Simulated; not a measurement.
**BeH₂+ (doublet): one geometry, many settings at distance Be1–H2 = 4.701 Å**

What do other methods and options give for BeH₂+ (doublet) at this geometry, and how long do they take?

The runs use an electronic-structure code, Gaussian basis; the settings change from run to run.

42 further runs of the same task are left out: 39 that didn't finish, 3 set aside as unsound or not needed. Runs told in other sessions of the task aren't counted.

### Step 1. The geometry

The geometry derives from a PBE0/def2-TZVP stationary point (not a proven minimum). One bond is set to the value named and the two fragments are kept rigid.

3 atoms, charge 1, spin multiplicity 2.

Atoms are counted from 1 here; the program's logs count them from 0.

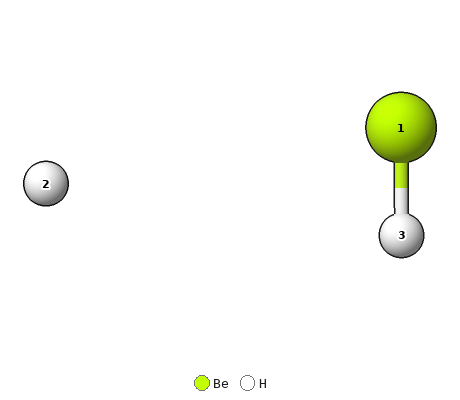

The structure; beryllium green, hydrogen white; atoms are numbered from 1 in the order of the file.

Geometry (Å):

```xyz
3
charge 1, multiplicity 2
Be    0.0000   -0.4238    0.1959
H     0.0000    3.1426   -2.8668
H     0.0000    0.6469    1.1153
```

### Step 2. MP2 on UHF/STO-3G

Input file in.yaml:

```yaml
crystal:
  periodic: [false, false, false]
  atoms:
    - {symbol: Be, position_ang: [0.000000, -0.423821, 0.195889]}
    - {symbol: H, position_ang: [0.000000, 3.142585, -2.866813]}
    - {symbol: H, position_ang: [0.000000, 0.646882, 1.115334]}
basis:
  gaussian: {orbitals: STO-3G}
total_charge: 1
magnetization: {spin_polarized: true, initial_magnetization: 1}
correlation: {method: mp2, electrons: all}
scf: {lower_state_search: full}
```

Command:

```
dft run in.yaml --threads 1 --pin off --events-out ev --progress --plain --max-ram 2393MiB
```

Standard output:

```text
Functional definition: HF
  name "HF"
  cite "Fock, Z. Phys. 61, 126 (1930) doi:10.1007/BF01340294"
  parent pbe
  exchange = exact_x
  correlation = 0
78 factors; integrals over basis functions are off by at most 2.2e-3 eV
mean field evaluation 1: about -411.3554 eV, gradient 3.7e0 eV
mean field evaluation 2: about -411.3609 eV, gradient 3.7e0 eV
mean field evaluation 4: about -411.6720 eV, gradient 1.7e-1 eV
mean field evaluation 8: about -411.6712 eV, gradient 2.1e-3 eV
mean field evaluation 16: about -411.5308 eV, gradient 2.1e0 eV
mean field evaluation 32: about -408.4706 eV, gradient 1.1e-3 eV
mean field -411.67124148 eV, -15.1286390836 hartree, gradient 2.8e-6 eV, S^2 0.750000; 2 other end points of the search recorded, 0 dependent functions left out
reference -411.67124148 eV, -15.1286390836 hartree; 3, 2 occupied and 4, 5 virtual orbitals, 78 factors
second order -0.41062297 eV of doubles, -0.00000000 eV of singles
Total energy: -412.08186445 eV, -15.1437291994 hartree
```

Run time: 0.06 s. Hardware: 1 thread of Arm Neoverse V1, shared host.

From the report: ⟨S²⟩ of the determinant 0.750 (pure doublet: 0.75).

### Step 3. CASCI(3,2)/def2-TZVP

Input file in.yaml:

```yaml
crystal:
  periodic: [false, false, false]
  atoms:
    - {symbol: Be, position_ang: [0.000000, -0.423821, 0.195889]}
    - {symbol: H, position_ang: [0.000000, 3.142585, -2.866813]}
    - {symbol: H, position_ang: [0.000000, 0.646882, 1.115334]}
basis:
  gaussian: {orbitals: def2-TZVP}
total_charge: 1
magnetization: {spin_polarized: false, initial_magnetization: 1}
correlation: {active_space: {window: {electrons: 3, orbitals: 2}, fixed_orbitals: true}}
accuracy: high
scf: {lower_state_search: off}
```

Launched as before.

Standard output:

```text
Functional definition: HF
  name "HF"
  cite "Fock, Z. Phys. 61, 126 (1930) doi:10.1007/BF01340294"
  parent pbe
  exchange = exact_x
  correlation = 0
these checks for a lower state are left out or cut short: stability, starts, cluster_reference, orbital_swaps, neighbouring_geometries, increment
482 factors; integrals over basis functions are off by at most 4.5e-9 eV
mean field evaluation 1: about -417.1947 eV, gradient 7.8e0 eV
mean field evaluation 2: about -417.1952 eV, gradient 7.8e0 eV
mean field evaluation 4: about -416.5987 eV, gradient 4.6e0 eV
mean field evaluation 8: about -416.2004 eV, gradient 5.3e0 eV
mean field evaluation 16: about -417.6671 eV, gradient 3.1e-7 eV
mean field -417.66706311 eV, -15.3489814645 hartree, gradient 1.7e-8 eV, S^2 0.750000; 0 other end points of the search recorded, 0 dependent functions left out
reference -417.66706311 eV, -15.3489814645 hartree; 3, 2 occupied and 28, 29 virtual orbitals, 482 factors
state -417.66706311 eV, -15.3489814645 hartree
Total energy: -417.66706311 eV, -15.3489814645 hartree
Checks for a lower state left out: stability, starts, cluster_reference, orbital_swaps, neighbouring_geometries, increment
```

Run time: 0.12 s. Hardware: 1 thread of Arm Neoverse V1, shared host.

From the report: 2 determinants; active occupations 2.00, 1.00. With so small a space the active step adds no correlation: the energy is the mean field's.

### Step 4. FCI/6-31++G**

Input file in.yaml:

```yaml
crystal:
  periodic: [false, false, false]
  atoms:
    - {symbol: Be, position_ang: [0.000000, -0.423821, 0.195889]}
    - {symbol: H, position_ang: [0.000000, 3.142585, -2.866813]}
    - {symbol: H, position_ang: [0.000000, 0.646882, 1.115334]}
basis:
  gaussian: {orbitals: "6-31++G**"}
total_charge: 1
magnetization: {spin_polarized: false, initial_magnetization: 1}
correlation: {method: fci, electrons: outside_noble_gas}
```

Launched as before.

Standard output:

```text
Functional definition: HF
  name "HF"
  cite "Fock, Z. Phys. 61, 126 (1930) doi:10.1007/BF01340294"
  parent pbe
  exchange = exact_x
  correlation = 0
483 factors; integrals over basis functions are off by at most 2.0e-7 eV
mean field evaluation 1: about -417.1015 eV, gradient 6.8e0 eV
mean field evaluation 2: about -417.1013 eV, gradient 6.8e0 eV
mean field evaluation 4: about -416.5044 eV, gradient 4.7e0 eV
mean field evaluation 8: about -417.4912 eV, gradient 1.5e0 eV
mean field evaluation 16: about -417.5936 eV, gradient 2.8e-6 eV
mean field -417.59363015 eV, -15.3462828527 hartree, gradient 2.8e-6 eV, S^2 0.750000; 0 other end points of the search recorded, 0 dependent functions left out
mean field evaluation 32: about -414.6713 eV, gradient 3.1e-2 eV
1 core orbitals not correlated: weight in the atoms' cores, before any rotation towards them, 1.000 or more for the frozen orbitals, at most 0.000 for the correlated occupied ones
reference -417.59363015 eV, -15.3462828527 hartree; 2, 1 occupied and 28, 29 virtual orbitals, 483 factors
state -418.51900388 eV, -15.3802897101 hartree
Total energy: -418.51900388 eV, -15.3802897101 hartree
```

It took 0.42 s on 1 thread of Arm Neoverse V1, shared host.

From the report: 7,429 determinants, symmetry A'.

### Step 5. BCCD on ROHF/def2-SVP

in.yaml, as its differences from that of step 4:

```diff
@@ -7,5 +7,7 @@
 basis:
-  gaussian: {orbitals: "6-31++G**"}
+  gaussian: {orbitals: def2-SVP, point_charges: [{charge: -0.50, position_ang: [2.523, -0.381, -0.672]}]}
 total_charge: 1
 magnetization: {spin_polarized: false, initial_magnetization: 1}
-correlation: {method: fci, electrons: outside_noble_gas}
+correlation: {method: bccd, electrons: valence}
+accuracy: high
+scf: {lower_state_search: off}
```

Same command.

Standard output, cut to the lines that bear on the results:

```text
Functional definition: HF
  name "HF"
  cite "Fock, Z. Phys. 61, 126 (1930) doi:10.1007/BF01340294"
  parent pbe
[...]
364 factors; integrals over basis functions are off by at most 3.0e-9 eV
[...]
mean field -420.08518530 eV, -15.4378458157 hartree, gradient 1.0e-8 eV, S^2 0.750000; 0 other end points of the search recorded, 0 dependent functions left out
reference -420.08518530 eV, -15.4378458157 hartree; 3, 2 occupied and 16, 17 virtual orbitals, 364 factors
second order -0.60729426 eV of doubles, -0.00000018 eV of singles
cycle   1  -0.75373439 eV  change   -1.5e-1 eV  update   3.3e-2
[...]
cycle  25  -0.83107519 eV  change  -8.9e-12 eV  update  5.0e-10
Total energy: -420.91626048 eV, -15.4683872655 hartree
Checks for a lower state left out: stability, starts, cluster_reference, orbital_swaps, neighbouring_geometries, increment
```

It took 0.27 s on 1 thread of Arm Neoverse V1, shared host.

From the report: correlation -0.8311 eV; largest double amplitude 0.06.

### Step 6. CCSDT(Q)/B on ROHF/STO-3G

Input file in.yaml:

```yaml
crystal:
  periodic: [false, false, false]
  atoms:
    - {symbol: Be, position_ang: [0.000000, -0.423821, 0.195889]}
    - {symbol: H, position_ang: [0.000000, 3.142585, -2.866813]}
    - {symbol: H, position_ang: [0.000000, 0.646882, 1.115334]}
basis:
  gaussian: {orbitals: STO-3G}
total_charge: 1
magnetization: {spin_polarized: false, initial_magnetization: 1}
hamiltonian: {pseudopotentials: {relativity: scalar}}
correlation: {method: ccsdt_q_b, electrons: outside_noble_gas}
```

Same command.

Standard output, cut to the lines that bear on the results:

```text
Functional definition: HF
  name "HF"
  cite "Fock, Z. Phys. 61, 126 (1930) doi:10.1007/BF01340294"
  parent pbe
[...]
91 factors; integrals over basis functions are off by at most 5.8e-8 eV
[...]
mean field -411.71733651 eV, -15.1303330447 hartree, gradient 8.2e-6 eV, S^2 0.750000; 1 other end points of the search recorded, 0 dependent functions left out
1 core orbitals not correlated: weight in the atoms' cores, before any rotation towards them, 1.000 or more for the frozen orbitals, at most 0.000 for the correlated occupied ones
reference -411.71733651 eV, -15.1303330447 hartree; 2, 1 occupied and 4, 5 virtual orbitals, 91 factors
second order -0.40191046 eV of doubles, -0.00000000 eV of singles
cycle   1  -0.53371288 eV  change   -1.3e-1 eV  update   3.6e-2
[...]
cycle  12  -0.62114781 eV  change    1.2e-7 eV  update   8.0e-8
perturbative correction 0.00000000 eV, 0.0000000000 hartree
Total energy: -412.33848432 eV, -15.1531598056 hartree
Relativity: scalar
```

Wall time 0.63 s (1 thread of Arm Neoverse V1, shared host).

From the report: correlation -0.6211 eV; T1 0.022; largest double amplitude 0.09.

### Step 7. CCSD on UHF/aug-cc-pVDZ

Input file in.yaml:

```yaml
crystal:
  periodic: [false, false, false]
  atoms:
    - {symbol: Be, position_ang: [0.000000, -0.423821, 0.195889]}
    - {symbol: H, position_ang: [0.000000, 3.142585, -2.866813]}
    - {symbol: H, position_ang: [0.000000, 0.646882, 1.115334]}
basis:
  gaussian: {orbitals: aug-cc-pVDZ, point_charges: [{charge: 0.50, position_ang: [2.928, 0.181, 0.354]}]}
total_charge: 1
magnetization: {spin_polarized: true, initial_magnetization: 1}
correlation: {method: ccsd, electrons: outside_noble_gas}
scf: {lower_state_search: full}
```

Launched as before.

Standard output, cut to the lines that bear on the results:

```text
Functional definition: HF
  name "HF"
  cite "Fock, Z. Phys. 61, 126 (1930) doi:10.1007/BF01340294"
  parent pbe
[...]
376 factors; integrals over basis functions are off by at most 6.9e-4 eV
[...]
mean field -415.35631022 eV, -15.2640628621 hartree, gradient 1.5e-6 eV, S^2 0.750000; 5 other end points of the search recorded, 0 dependent functions left out
determinant -415.35631022 eV, -15.2640628621 hartree, with singles and doubles -416.35643740 eV, -15.3008168578 hartree
determinant -412.41090548 eV, -15.1558212344 hartree, with singles and doubles -412.45731412 eV, -15.1575267204 hartree
1 core orbitals not correlated: weight in the atoms' cores, before any rotation towards them, 1.000 or more for the frozen orbitals, at most 0.000 for the correlated occupied ones
reference -415.35631022 eV, -15.2640628621 hartree; 2, 1 occupied and 38, 39 virtual orbitals, 376 factors
second order -0.70938353 eV of doubles, -0.00000000 eV of singles
cycle   1  -0.97908281 eV  change   -1.3e-2 eV  update   1.3e-2
[...]
cycle  10  -0.98424052 eV  change    1.3e-6 eV  update   1.5e-6
Total energy: -416.34055074 eV, -15.3002330341 hartree
```

It took 0.45 s on 1 thread of Arm Neoverse V1, shared host.

From the report: ⟨S²⟩ of the determinant 0.750 (pure doublet: 0.75); correlation -0.9842 eV; T1 0.015; largest double amplitude 0.07.

### Step 8. BCCD/def2-mTZVP

Input file in.yaml:

```yaml
crystal:
  periodic: [false, false, false]
  atoms:
    - {symbol: Be, position_ang: [0.000000, -0.423821, 0.195889]}
    - {symbol: H, position_ang: [0.000000, 3.142585, -2.866813]}
    - {symbol: H, position_ang: [0.000000, 0.646882, 1.115334]}
basis:
  gaussian: {orbitals: def2-mTZVP}
total_charge: 1
magnetization: {spin_polarized: true, initial_magnetization: 1}
hamiltonian: {xc: {name: PBE0}}
correlation: {method: bccd, electrons: outside_noble_gas, diis_vectors: 12}
scf: {omitted_lower_state_checks: [cluster_reference]}
output: {forces: true}
```

The command is unchanged.

Standard output, cut to the lines that bear on the results:

```text
Functional definition: PBE0
  name "PBE0"
  cite "Adamo & Barone, J. Chem. Phys. 110, 6158 (1999) doi:10.1063/1.478522"
  cite "Perdew, Burke & Ernzerhof, Phys. Rev. Lett. 77, 3865 (1996) doi:10.1103/PhysRevLett.77.3865"
  parent pbe
[...]
220 factors; integrals over basis functions are off by at most 1.6e-4 eV
[...]
mean field -419.33943747 eV, -15.4104400884 hartree, gradient 5.4e-6 eV, S^2 0.750001; 2 other end points of the search recorded, 0 dependent functions left out
1 core orbitals not correlated: weight in the atoms' cores, before any rotation towards them, 1.000 or more for the frozen orbitals, at most 0.000 for the correlated occupied ones
reference -417.50219388 eV, -15.3429226320 hartree; 2, 1 occupied and 14, 15 virtual orbitals, 220 factors
second order -0.48870051 eV of doubles, -0.02636831 eV of singles
cycle   1  -0.64491134 eV  change   -1.3e-1 eV  update   3.5e-2
[...]
cycle  12  -0.72883379 eV  change    1.1e-7 eV  update   2.5e-7
[...]
Total energy: -418.23102767 eV, -15.3697067798 hartree
Atom 0 at     0.000000    -0.423821     0.195889 Å, force     0.000000     0.505271     0.429307 eV/Å
Atom 1 at     0.000000     3.142585    -2.866813 Å, force    -0.000000    -0.002237     0.001603 eV/Å
Atom 2 at     0.000000     0.646882     1.115334 Å, force    -0.000000    -0.503034    -0.430910 eV/Å
Dipole moment:    -0.000000    -1.088733     0.080218 e Å
Checks for a lower state left out: cluster_reference
```

Wall time 0.78 s (1 thread of Arm Neoverse V1, shared host).

From the report: ⟨S²⟩ of the determinant 0.750 (pure doublet: 0.75); correlation -0.7288 eV; largest double amplitude 0.07.

### Step 9. BCCD(T) on UHF/def2-TZVP

Input file in.yaml:

```yaml
crystal:
  periodic: [false, false, false]
  atoms:
    - {symbol: Be, position_ang: [0.000000, -0.423821, 0.195889]}
    - {symbol: H, position_ang: [0.000000, 3.142585, -2.866813]}
    - {symbol: H, position_ang: [0.000000, 0.646882, 1.115334]}
basis:
  gaussian: {orbitals: def2-TZVP}
total_charge: 1
magnetization: {spin_polarized: true, initial_magnetization: 1}
correlation: {method: bccd_t, electrons: valence, diis_vectors: 1}
output: {forces: true}
```

Launched as before.

Standard output, cut to the lines that bear on the results:

```text
Functional definition: HF
  name "HF"
  cite "Fock, Z. Phys. 61, 126 (1930) doi:10.1007/BF01340294"
  parent pbe
[...]
253 factors; integrals over basis functions are off by at most 9.5e-4 eV
[...]
mean field -417.66706383 eV, -15.3489814908 hartree, gradient 2.8e-6 eV, S^2 0.750000; 1 other end points of the search recorded, 0 dependent functions left out
determinant -417.66706383 eV, -15.3489814908 hartree, with singles and doubles -419.47892939 eV, -15.4155663219 hartree
determinant -414.74744649 eV, -15.2416875327 hartree, with singles and doubles -415.64120467 eV, -15.2745325399 hartree
reference -417.66706383 eV, -15.3489814908 hartree; 3, 2 occupied and 28, 29 virtual orbitals, 253 factors
second order -1.45076703 eV of doubles, -0.00000000 eV of singles
cycle   1  -1.79316447 eV  change   -2.4e-2 eV  update   1.4e-2
[...]
cycle  15  -1.79906926 eV  change   -1.2e-7 eV  update   7.3e-7
perturbative correction -0.00339171 eV, -0.0001246430 hartree
[...]
Total energy: -419.46952480 eV, -15.4152207098 hartree
Atom 0 at     0.000000    -0.423821     0.195889 Å, force    -0.000000     0.844674     0.718298 eV/Å
Atom 1 at     0.000000     3.142585    -2.866813 Å, force     0.000000    -0.003531     0.002610 eV/Å
Atom 2 at     0.000000     0.646882     1.115334 Å, force    -0.000000    -0.841143    -0.720908 eV/Å
Dipole moment:     0.000000    -1.102002     0.063992 e Å
```

It took 1.1 s on 1 thread of Arm Neoverse V1, shared host.

From the report: ⟨S²⟩ of the determinant 0.750 (pure doublet: 0.75); correlation -1.8025 eV; largest double amplitude 0.07.

### Step 10. NEVPT4(SD)(1,5)/6-31G*

Input file in.yaml:

```yaml
crystal:
  periodic: [false, false, false]
  atoms:
    - {symbol: Be, position_ang: [0.000000, -0.423821, 0.195889]}
    - {symbol: H, position_ang: [0.000000, 3.142585, -2.866813]}
    - {symbol: H, position_ang: [0.000000, 0.646882, 1.115334]}
basis:
  gaussian: {orbitals: "6-31G*"}
total_charge: 1
magnetization: {spin_polarized: false, initial_magnetization: 1}
correlation: {method: fic_nevpt4_sd, electrons: outside_noble_gas, active_space: {window: {electrons: 1, orbitals: 5}, states: [{multiplicity: 2, weights: [0.5, 1, 1]}], root: 2}}
```

The command is unchanged.

Standard output, cut to the lines that bear on the results:

```text
Functional definition: HF
  name "HF"
  cite "Fock, Z. Phys. 61, 126 (1930) doi:10.1007/BF01340294"
  parent pbe
[...]
314 factors; integrals over basis functions are off by at most 1.1e-7 eV
[...]
mean field -417.55993238 eV, -15.3450444825 hartree, gradient 6.5e-6 eV, S^2 0.750000; 0 other end points of the search recorded, 0 dependent functions left out
reference -417.55993238 eV, -15.3450444825 hartree; 3, 2 occupied and 16, 17 virtual orbitals, 314 factors
state -417.37674655 eV, -15.3383125274 hartree
state -412.09698230 eV, -15.1442847703 hartree
state -409.40995084 eV, -15.0455381853 hartree
state -417.37674655 eV, -15.3383125274 hartree; corrected -418.30965692 eV, -15.3725963514 hartree
state -412.09698230 eV, -15.1442847703 hartree; corrected -412.99293015 eV, -15.1772102464 hartree
state -409.40995084 eV, -15.0455381853 hartree; corrected -410.56352050 eV, -15.0879310883 hartree
WARN: 2 active orbitals are nearly empty or full. The corrections depend on them more than the energy does, and are more stable in an active space without them
Total energy: -410.56352050 eV, -15.0879310883 hartree
```

It took 0.48 s on 1 thread of Arm Neoverse V1, shared host.

From the report: 4 determinants; active occupations (of the averaged states) 0.40, 0.40, 0.20, 0.00, 0.00. The report marks this result as in doubt.

### Step 11. The runs in one table

 † marks a result that the program doubts.

| level | correlated | functions | energy (eV) | time |
| --- | --- | --- | --- | --- |
| MP2 on UHF/STO-3G | all | 7 | -412.0819 | 0.06 s |
| CASCI(3,2)/def2-TZVP |  | 31 | -417.6671 | 0.12 s |
| FCI/6-31++G** | outside noble gas | 31 | -418.5190 | 0.42 s |
| BCCD on ROHF/def2-SVP (beside a point charge) | valence | 19 | -420.9163 | 0.27 s |
| CCSDT(Q)/B on ROHF/STO-3G (relativity set) | outside noble gas | 7 | -412.3385 | 0.63 s |
| CCSD on UHF/aug-cc-pVDZ (beside a point charge) | outside noble gas | 41 | -416.3406 | 0.45 s |
| BCCD/def2-mTZVP (on PBE0 orbitals) | outside noble gas | 17 | -418.2310 | 0.78 s |
| BCCD(T) on UHF/def2-TZVP | valence | 31 | -419.4695 | 1.1 s |
| NEVPT4(SD)(1,5)/6-31G* (excited root 2 of an average) † | outside noble gas | 19 | -410.5635 | 0.48 s |

### Step 12. Results

```
quantity                            value
    runs                                9
quickest        MP2 on UHF/STO-3G, 0.06 s
 slowest  BCCD(T) on UHF/def2-TZVP, 1.1 s
```

Total energies in different bases, with other cores or another treatment of relativity can't be set against each other. BCCD(T) on UHF/def2-TZVP took 18 times as long as MP2 on UHF/STO-3G; the jobs differ in more than the method.
